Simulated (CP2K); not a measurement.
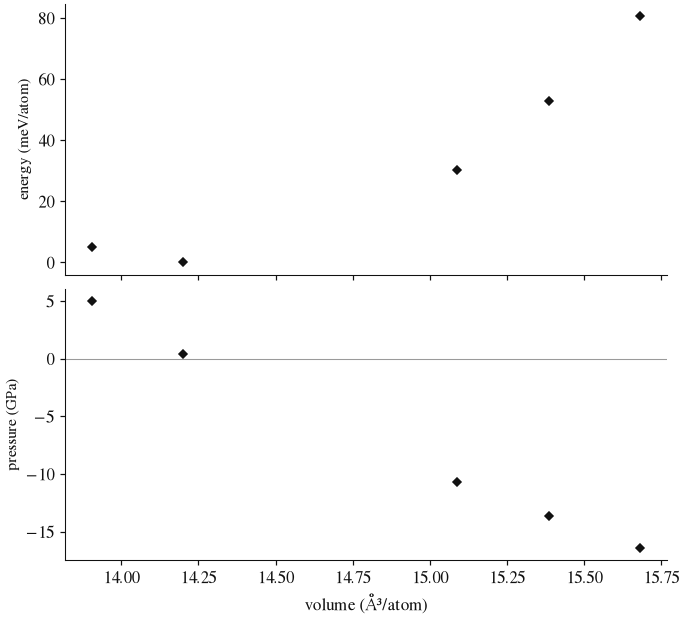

The plot gives the computed energy and pressure against volume for HfN, space group F-43m (No. 216).

Starting cell:
```
CELL_PARAMETERS angstrom
3.47164 0.00000 0.00000
1.73582 3.00653 0.00000
1.73582 1.00218 2.83458
ATOMIC_POSITIONS crystal
Hf 0.00000 0.00000 0.00000
N 0.25000 0.25000 0.25000
```

Method: DFT in Gaussian orbitals with a plane-wave density, no spin polarisation; energies at scaled volumes of the given cell, shape and fractions fixed, counted from the fit's minimum, third-order Birch-Murnaghan fit (CP2K 2026.2). Level: r2SCAN.

- k mesh: 9×9×9
- occupations: Fermi–Dirac
- smearing width: 0.1 eV
- potentials: GTH SCAN with UZH TZVP basis
- density cutoff: 9184 eV
- program settings: ngrids 5, basis sets Hf TZVP-MOLOPT-SCAN-GTH-q12, basis sets N TZVP-MOLOPT-SCAN-GTH-q5, cutoff ry 675 Ry, rel cutoff ry 60 Ry

The points at volume 14.50 Å³/atom and 14.79 Å³/atom are left out of the plot. What values does the calculation give there?

```json
{"volume (Å³/atom)": "14.50", "energy (meV/atom)": "3.14", "pressure (GPa)": "-3.71"}
{"volume (Å³/atom)": "14.79", "energy (meV/atom)": "13.58", "pressure (GPa)": "-7.34"}
```

Time and hardware: the r2SCAN equation of state behind this (2 atoms in its input) took 10 min on one thread of Arm Neoverse V2. The host was shared with other jobs, which can slow a run.
